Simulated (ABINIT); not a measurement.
# BN: geometry relaxation (part 1 of 2)

BN (4 atoms in the cell), computed with Kohn-Sham DFT of a periodic cell, PBE, JTH PAW PBE v2.0, no spin polarisation (ABINIT 10.8.3).

The structure derives from an entry of the Crystallography Open Database. The geometry was changed: shear strain of 1 %.

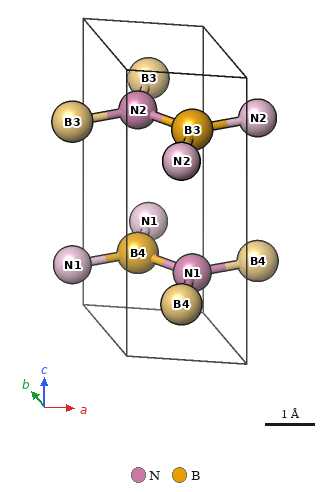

**Figure 1.** The starting structure (ball-and-stick view of the cell of the calculation, seen at an oblique angle; neighbours outside the cell are drawn fainter; atoms are numbered from 1 in the order of the input). An atom can appear more than once, as a periodic image. Near neighbours in the periodic cell (some may lie outside the picture): N has 3 B at 1.44 to 1.45 Å; B has 3 N at 1.44 to 1.45 Å.

**The input**
```
# Pseudopotentials
pp_dirpath "./"
pseudos "N.GGA_PBE-JTH.xml, B.GGA_PBE-JTH.xml"

# Structure
acell 3*1.0
rprim
     4.7209893936     0.0236049470     0.0000000000
    -2.3400522131     4.0766942725     0.0000000000
     0.0000000000     0.0000000000    12.5396556452
ntypat 2
znucl 7 5
natom 4
typat 1 1 2 2
xred
     0.6666666667     0.3333333333     0.2500000000
     0.3333333333     0.6666666667     0.7500000000
     0.6666666667     0.3333333333     0.7500000000
     0.3333333333     0.6666666667     0.2500000000
chkprim 0
chksymtnons 0
tolsym 1.0e-6

# Plane-wave basis
ecut 26.0
pawecutdg 48.0
pawxcdev 0
pawovlp -1

# k points
kptopt 1
ngkpt 7 7 2
nshiftk 1
shiftk 0.0 0.0 0.0

# Exchange and correlation
ixc 11

# Bands and occupations
nband 12
occopt 3
tsmear 0.05 eV

# SCF cycle
nstep 100
tolvrs 1.0e-9

# Output
iomode 3
prtwf 0
prtden 0
prteig 0
prtebands 0
enunit 2

# Relaxation
ionmov 3
ntime 60
tolmxf 0.0002
```

Command:
```bash
abinit run.abi > log 2>&1
```

**The program's output**
```
.Version 10.8.3 of ABINIT
 Symmetries : space group P2_1/m (# 11); Bravais mP (primitive monocl.)
================================================================================
 Values of the parameters that define the memory need of the present run
     intxc =       0    ionmov =       3      iscf =      17    lmnmax =       8
     lnmax =       4     mgfft =      60  mpssoang =       2    mqgrid =    3911
     natom =       4  nloc_mem =       2    nspden =       1   nspinor =       1
    nsppol =       1      nsym =       4    n1xccc =       1    ntypat =       2
    occopt =       3   xclevel =       2
       mpw =        1557          nfft =       34560          nkpt =          50
 PAW method is used; the additional fine FFT grid is defined by:
   mgfftf=        80    nfftf =     72000
================================================================================
================================================================================

--------------------------------------------------------------------------------
------------- Echo of variables that govern the present computation ------------
--------------------------------------------------------------------------------
 -outvars: echo values of preprocessed input variables --------
            acell      1.0000000000E+00  1.0000000000E+00  1.0000000000E+00 Bohr
              amu      1.40067400E+01  1.08110000E+01
          chkprim           0
      chksymtnons           0
             ecut      2.60000000E+01 Hartree
           enunit           2
           ionmov           3
              ixc          11
         kptrlatt        7    0    0      0    7    0      0    0    2
          kptrlen      2.50793113E+01
            natom           4
            nband          12
            ngfft          24      24      60
          ngfftdg          30      30      80
             nkpt          50
            nstep         100
             nsym           4
            ntime          60
           ntypat           2
           occopt           3
        pawecutdg      4.80000000E+01 Hartree
          pawovlp     -1.0000000000E+00
         pawxcdev           0
           prtden           0
        prtebands           0
           prteig           0
            prtwf           0
            rprim      4.7209893936E+00  2.3604947000E-02  0.0000000000E+00
                      -2.3400522131E+00  4.0766942725E+00  0.0000000000E+00
                       0.0000000000E+00  0.0000000000E+00  1.2539655645E+01
          spgroup          11
           tolmxf      2.00000000E-04
           tolsym      1.00000000E-06
           tolvrs      1.00000000E-09
           tsmear      1.83746611E-03 Hartree
            typat      1  1  2  2
           useylm           1
           xangst      1.2527258981E+00  7.2742536772E-01  1.6589249989E+00
                       7.2117975428E-03  1.4423595356E+00  4.9767749966E+00
                       1.2527258981E+00  7.2742536772E-01  4.9767749966E+00
                       7.2117975428E-03  1.4423595356E+00  1.6589249989E+00
            xcart      2.3673088583E+00  1.3746347220E+00  3.1349139113E+00
                       1.3628322231E-02  2.7256644975E+00  9.4047417339E+00
                       2.3673088583E+00  1.3746347220E+00  9.4047417339E+00
                       1.3628322231E-02  2.7256644975E+00  3.1349139113E+00
             xred      6.6666666670E-01  3.3333333330E-01  2.5000000000E-01
                       3.3333333330E-01  6.6666666670E-01  7.5000000000E-01
                       6.6666666670E-01  3.3333333330E-01  7.5000000000E-01
                       3.3333333330E-01  6.6666666670E-01  2.5000000000E-01
            znucl        7.00000    5.00000

================================================================================

 chkinp: Checking input parameters for consistency.

================================================================================
== DATASET  1 ==================================================================

--- !DatasetInfo
iteration_state: {dtset: 1, }
dimensions: {natom: 4, nkpt: 50, mband: 12, nsppol: 1, nspinor: 1, nspden: 1, mpw: 1557, }
cutoff_energies: {ecut:  26.0, pawecutdg:  48.0, }
electrons: {nelect:   1.60000000E+01, charge:   0.00000000E+00, occopt:   3.00000000E+00, tsmear:   1.83746611E-03, }
meta: {optdriver: 0, ionmov: 3, optcell: 0, iscf: 17, paral_kgb: 0, }
...

 Exchange-correlation functional for the present dataset will be:
  GGA: Perdew-Burke-Ernzerhof functional - ixc=11
  J.P.Perdew, K.Burke, M.Ernzerhof, PRL 77, 3865 (1996)

 Real(R)+Recip(G) space primitive vectors, cartesian coordinates (Bohr,Bohr^-1):
 R(1)=  4.7209894  0.0236049  0.0000000  G(1)=  0.2112138  0.1212383  0.0000000
 R(2)= -2.3400522  4.0766943  0.0000000  G(2)= -0.0012230  0.2445948  0.0000000
 R(3)=  0.0000000  0.0000000 12.5396556  G(3)=  0.0000000  0.0000000  0.0797470
 Unit cell volume ucvol=  2.4203124E+02 bohr^3
 Angles (23,13,12)=  9.00000000E+01  9.00000000E+01  1.19569661E+02 degrees

 Coarse grid specifications (used for wave-functions):

 getcut: wavevector=  0.0000  0.0000  0.0000  ngfft=  24  24  60
         ecut(hartree)=     26.000   => boxcut(ratio)=   2.08456

 Fine grid specifications (used for densities):

 getcut: wavevector=  0.0000  0.0000  0.0000  ngfft=  30  30  80
         ecut(hartree)=     48.000   => boxcut(ratio)=   2.03832

--- Pseudopotential description ------------------------------------------------
- pspini: atom type   1  psp file is ./N.GGA_PBE-JTH.xml
 Pseudopotential format is: paw10
 basis_size (lnmax)=  4 (lmn_size=  8), orbitals=   0   0   1   1
 Spheres core radius: rc_sph= 1.20497474
 Shapefunction is SIN type: shapef(r)=[sin(pi*r/rshp)/(pi*r/rshp)]**2
 Radius for shape functions =  1.00243812
 Compensation charge density is not taken into account in XC energy/potential

- pspini: atom type   2  psp file is ./B.GGA_PBE-JTH.xml
 Pseudopotential format is: paw10
 basis_size (lnmax)=  4 (lmn_size=  8), orbitals=   0   0   1   1
 Spheres core radius: rc_sph= 1.70616958
 Shapefunction is SIN type: shapef(r)=[sin(pi*r/rshp)/(pi*r/rshp)]**2
 Radius for shape functions =  1.40269776
 Compensation charge density is not taken into account in XC energy/potential

   2.33230444E+02                                ecore*ucvol(ha*bohr**3)
--------------------------------------------------------------------------------

================================================================================

=== [ionmov= 3] Broyden-Fletcher-Goldfarb-Shanno method (forces,Tot energy)
================================================================================

--- Iteration: ( 1/60) Internal Cycle: (1/1)
--------------------------------------------------------------------------------

---SELF-CONSISTENT-FIELD CONVERGENCE--------------------------------------------

--- !BeginCycle
iteration_state: {dtset: 1, itime: 1, icycle: 1, }
solver: {iscf: 17, nstep: 100, nline: 4, wfoptalg: 10, }
tolerances: {tolvrs: 1.00E-09, }
...

     iter   Etot(hartree)      deltaE(h)  residm     nres2
 ETOT  1  -26.052681168460    -2.605E+01 5.703E-02 4.349E+01
 ETOT  2  -25.979608945556     7.307E-02 2.270E-02 8.610E+00
 ETOT  3  -25.967391440646     1.222E-02 3.233E-03 8.189E-01
 ETOT  4  -25.965404582107     1.987E-03 1.337E-03 3.186E-02
 ETOT  5  -25.965619238466    -2.147E-04 2.234E-04 8.135E-03
 ETOT  6  -25.965669444571    -5.021E-05 2.140E-04 2.450E-04
 ETOT  7  -25.965673035215    -3.591E-06 1.312E-04 2.173E-05
 ETOT  8  -25.965673075692    -4.048E-08 9.565E-05 5.774E-07
 ETOT  9  -25.965673082475    -6.783E-09 7.939E-05 2.508E-08
 ETOT 10  -25.965673082583    -1.073E-10 4.076E-05 3.774E-09
 ETOT 11  -25.965673082579     3.585E-12 4.450E-05 3.228E-11

 At SCF step   11       nres2   =  3.23E-11 < tolvrs=  1.00E-09 =>converged.

 Cartesian components of stress tensor (hartree/bohr^3)
  sigma(1 1)= -2.20285100E-04  sigma(3 2)=  0.00000000E+00
  sigma(2 2)= -2.20089492E-04  sigma(3 1)=  0.00000000E+00
  sigma(3 3)= -1.08117403E-04  sigma(2 1)=  1.29457688E-04

--- !ResultsGS
iteration_state: {dtset: 1, itime: 1, icycle: 1, }
comment   : Summary of ground state results
lattice_vectors:
- [  4.7209894,   0.0236049,   0.0000000, ]
- [ -2.3400522,   4.0766943,   0.0000000, ]
- [  0.0000000,   0.0000000,  12.5396556, ]
lattice_lengths: [   4.72105,    4.70056,   12.53966, ]
lattice_angles: [ 90.000,  90.000, 119.570, ] # degrees, (23, 13, 12)
lattice_volume:   2.4203124E+02
convergence: {deltae:  3.585E-12, res2:  3.228E-11, residm:  4.450E-05, diffor: null, }
etotal    :  -2.59656731E+01
entropy   :   0.00000000E+00
fermie    :   2.03219083E-01
cartesian_stress_tensor: # hartree/bohr^3
- [ -2.20285100E-04,   1.29457688E-04,   0.00000000E+00, ]
- [  1.29457688E-04,  -2.20089492E-04,   0.00000000E+00, ]
- [  0.00000000E+00,   0.00000000E+00,  -1.08117403E-04, ]
pressure_GPa:   5.3791E+00
xred      :
- [  6.6667E-01,   3.3333E-01,   2.5000E-01,  N]
- [  3.3333E-01,   6.6667E-01,   7.5000E-01,  N]
- [  6.6667E-01,   3.3333E-01,   7.5000E-01,  B]
- [  3.3333E-01,   6.6667E-01,   2.5000E-01,  B]
cartesian_forces: # hartree/bohr
- [  2.60125653E-03,  -7.83443399E-05,  -0.00000000E+00, ]
- [ -2.60125653E-03,   7.83443399E-05,  -0.00000000E+00, ]
- [  2.58753896E-03,  -6.13175638E-05,   4.02619493E-30, ]
- [ -2.58753896E-03,   6.13175638E-05,  -4.02619493E-30, ]
force_length_stats: {min:   2.58826538E-03, max:   2.60243605E-03, mean:   2.59535071E-03, }
...

 Integrated electronic density in atomic spheres:
 ------------------------------------------------
 Atom  Sphere_radius  Integrated_density
    1        1.20497          2.73926498
    2        1.20497          2.73926498
    3        1.70617          2.25804270
    4        1.70617          2.25804270

---OUTPUT-----------------------------------------------------------------------

 Cartesian coordinates (xcart) [bohr]
  2.36730885826870E+00  1.37463472203156E+00  3.13491391130000E+00
  1.36283222312984E-02  2.72566449746844E+00  9.40474173390000E+00
  2.36730885826870E+00  1.37463472203156E+00  9.40474173390000E+00
  1.36283222312984E-02  2.72566449746844E+00  3.13491391130000E+00
 Reduced coordinates (xred)
  6.66666666700000E-01  3.33333333300000E-01  2.50000000000000E-01
  3.33333333300000E-01  6.66666666700000E-01  7.50000000000000E-01
  6.66666666700000E-01  3.33333333300000E-01  7.50000000000000E-01
  3.33333333300000E-01  6.66666666700000E-01  2.50000000000000E-01
 Cartesian forces (fcart) [Ha/bohr]; max,rms= 2.60126E-03 1.49843E-03 (free atoms)
  2.60125653085476E-03 -7.83443398541036E-05 -0.00000000000000E+00
 -2.60125653085476E-03  7.83443398541036E-05 -0.00000000000000E+00
  2.58753895537872E-03 -6.13175638420917E-05  4.02619492613184E-30
 -2.58753895537872E-03  6.13175638420917E-05 -4.02619492613184E-30
 Gradient of E wrt nuclear positions in reduced coordinates (gred)
 -1.22786551782081E-02  6.40646202343353E-03 -0.00000000000000E+00
  1.22786551782081E-02 -6.40646202343353E-03 -0.00000000000000E+00
 -1.22142965660251E-02  6.30494922033513E-03 -5.04870979341447E-29
  1.22142965660251E-02 -6.30494922033513E-03  5.04870979341447E-29
 Total energy (etotal) [Ha]= -2.59656730825789E+01

--- Iteration: ( 2/60) Internal Cycle: (1/1)
--------------------------------------------------------------------------------

---SELF-CONSISTENT-FIELD CONVERGENCE--------------------------------------------

--- !BeginCycle
iteration_state: {dtset: 1, itime: 2, icycle: 1, }
solver: {iscf: 17, nstep: 100, nline: 4, wfoptalg: 10, }
tolerances: {tolvrs: 1.00E-09, }
...

     iter   Etot(hartree)      deltaE(h)  residm     nres2
 ETOT  1  -25.965718776995    -2.597E+01 2.489E-05 1.109E-02
 ETOT  2  -25.965689618080     2.916E-05 1.242E-05 5.103E-04
 ETOT  3  -25.965688219029     1.399E-06 3.457E-06 1.599E-05
 ETOT  4  -25.965688274140    -5.511E-08 6.255E-06 5.089E-06
 ETOT  5  -25.965688277776    -3.636E-09 1.611E-06 6.355E-07
 ETOT  6  -25.965688276340     1.436E-09 3.346E-06 3.147E-08
 ETOT  7  -25.965688276422    -8.259E-11 1.070E-06 4.045E-09
 ETOT  8  -25.965688276420     2.125E-12 1.806E-06 2.639E-10

 At SCF step    8       nres2   =  2.64E-10 < tolvrs=  1.00E-09 =>converged.

 Cartesian components of stress tensor (hartree/bohr^3)
  sigma(1 1)= -2.18728515E-04  sigma(3 2)=  0.00000000E+00
  sigma(2 2)= -2.20014295E-04  sigma(3 1)=  0.00000000E+00
  sigma(3 3)= -1.08109311E-04  sigma(2 1)=  1.18255989E-04
```
